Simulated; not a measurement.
Run report: AlH₃Se, single-point calculation

System: AlH₃Se.
Method: RKS wB97M-V/def2-TZVPP.

The geometry comes from this level: PBE0-D4/def2-TZVP.

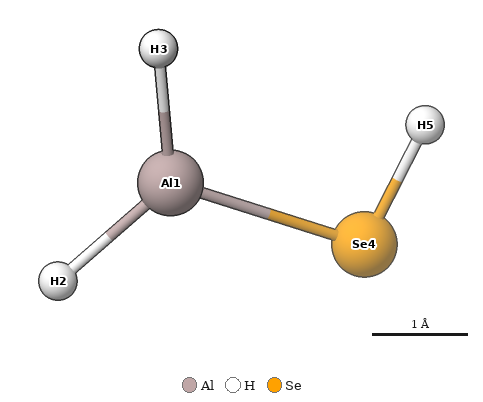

Fig. 1: The structure as given in the input (ball-and-stick view, seen at an oblique angle; atoms are numbered from 1 in the order of the input). Sticks mark near contacts.

### Input
```yaml
crystal:
  periodic: [false, false, false]
  atoms:
    - {symbol: Al, position_ang: [-1.069918, -0.532136, -0.120040]}
    - {symbol: H, position_ang: [-1.502231, -0.466261, -1.637673]}
    - {symbol: H, position_ang: [-1.739834, 0.308018, 1.038527]}
    - {symbol: Se, position_ang: [0.668084, -1.972534, 0.390028]}
    - {symbol: H, position_ang: [0.613667, -1.624311, 1.816165]}
basis:
  gaussian: {orbitals: def2-TZVPP}
hamiltonian: {xc: {name: wB97M-V}}
```

Machine: 4 threads of Intel Xeon @ 2.60GHz, 23 GiB of memory available, shared host.

Launch command:
```bash
dft run in.yaml --threads 4 --pin off --events-out ev --progress --plain --max-ram 9574MiB
```

### What the program printed
```
Functional definition: wB97M-V
  name "wB97M-V"
  cite "Mardirossian & Head-Gordon, J. Chem. Phys. 144, 214110 (2016) doi:10.1063/1.4952647"
  cite "Becke, J. Chem. Phys. 107, 8554 (1997) doi:10.1063/1.475007"
  cite "Vydrov & Van Voorhis, J. Chem. Phys. 133, 244103 (2010) doi:10.1063/1.3521275"
  # Of w^i u^j: cxij and so on, Table III.
  parameter omega = 0.3/bohr
  parameter cx = 0.15
  parameter cx01 = 1.007
  parameter cx10 = 0.259
  parameter css00 = 0.443
  parameter css04 = -1.437
  parameter css10 = -4.535
  parameter css20 = -3.390
  parameter css43 = 4.278
  parameter cos00 = 1.000
  parameter cos10 = 1.358
  parameter cos20 = 2.924
  parameter cos21 = -8.812
  parameter cos60 = -1.390
  parameter cos61 = 9.142
  parameter b = 6.0
  parameter c = 0.01
  gx(w, u) = 1 - cx + cx01*u + cx10*w
  gss(w, u) = css00 + css04*u^4 + css10*w + css20*w^2 + css43*w^4*u^3
  gos(w, u) = cos00 + cos10*w + (cos20 + cos21*u)*w^2 + (cos60 + cos61*u)*w^6
  exchange = spin_sum(e_x_unif_sr(omega)*gx(b97_w, b97_u_x)) + cx*exact_x_sr(omega) + exact_x_lr(omega)
  correlation = spin_sum(e_c_pw_mod_same_spin*gss(b97_w, b97_u_same))
      + integral(e_c_pw_mod_opposite_spin*gos(b97_w_opposite, b97_u_opposite)) + vv10(b, c)
844 factors; their error is unknown
187 factors; integrals over basis functions are off by at most 1.3e-5 eV
mean field evaluation 1: about -71991.2225 eV, gradient 1.1e1 eV
mean field evaluation 2: about -71991.6389 eV, gradient 5.4e0 eV
mean field evaluation 4: about -71991.7218 eV, gradient 5.6e-1 eV
mean field evaluation 8: about -71991.9646 eV, gradient 2.9e-1 eV
mean field evaluation 16: about -71991.9647 eV, gradient 3.3e-5 eV
mean field -71991.96468710 eV, -2645.6559043446 hartree, gradient 3.3e-5 eV, S^2 0.000000; 0 other end points of the search recorded, 0 dependent functions left out
reference -71991.96473254 eV, -2645.6559060147 hartree; 25, 25 occupied and 107, 107 virtual orbitals, 844 factors
Total energy: -71991.96473254 eV, -2645.6559060147 hartree
```

### Key numbers

| quantity | value |
| --- | --- |
| outcome | converged |
| total energy | −71991.9647 eV |
| SCF solution under orbital rotations | stable |
| wall time | 2.1 s (CPU time 7.3 s) |
| peak memory | 0.47 GiB |
